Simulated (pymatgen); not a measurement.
# X-ray and neutron powder patterns of BaPbO₃

BaPbO₃, cubic, space group Pm3̄m (No. 221), a = 4.362 Å (computed by DFT). Both patterns were computed from this one structure by kinematic theory, for Cu Kα₁ radiation (1.5406 Å) and neutrons of 2.41 Å (nuclear scattering alone). The axis Q = 4π sin θ/λ doesn’t depend on the wavelength, so lines of the same planes stand at the same place.

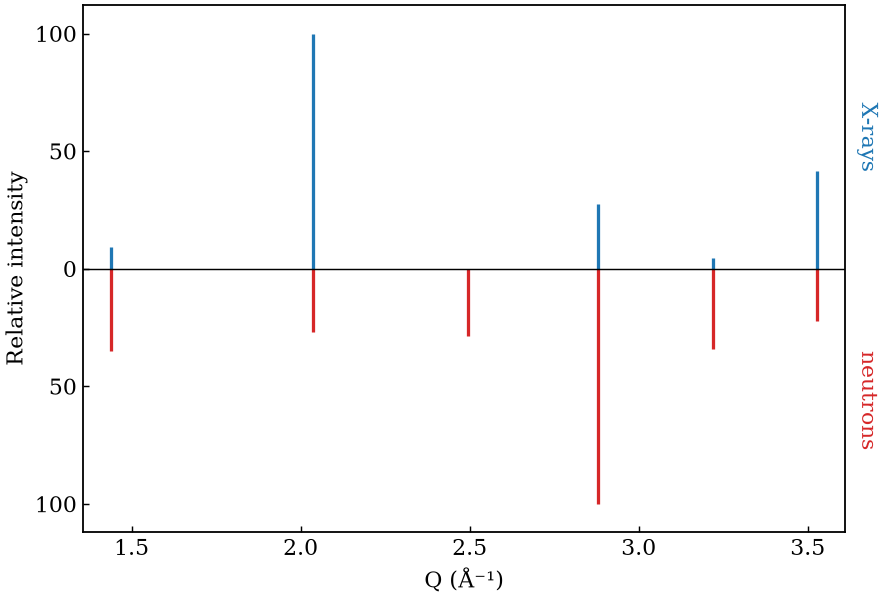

In the range that both cover, (110) (d = 3.085 Å) is the strongest line with X-rays and (200) (d = 2.181 Å) with neutrons. (200) goes from 28 % with X-rays to 100 % with neutrons. (110) goes from 100 % with X-rays to 27 % with neutrons. X-rays scatter from electrons, so Pb with 82 of them outweighs O with 8, and the atoms' scattering falls off towards high Q. Neutrons scatter from nuclei, without such a fall-off, and with scattering lengths that have nothing to do with the number of electrons: 9.4 fm for Pb, 5.1 fm for Ba and 5.8 fm for O. The X-ray pattern was computed with B factors of 0.2 to 0.3 Å², the neutron pattern with the atoms at rest. Both patterns are scaled to their strongest line in the range shown; lines under about 2 % are missing. Whether BaPbO₃ takes this structure at room conditions isn't tested here.

Wall times of the underlying runs (pymatgen, BaPbO3), all on 1 thread of Arm Neoverse V1, shared host:

| run | wall time |
| --- | --- |
| X-ray powder pattern | 1.4 s |
| neutron powder pattern | 1.4 s |
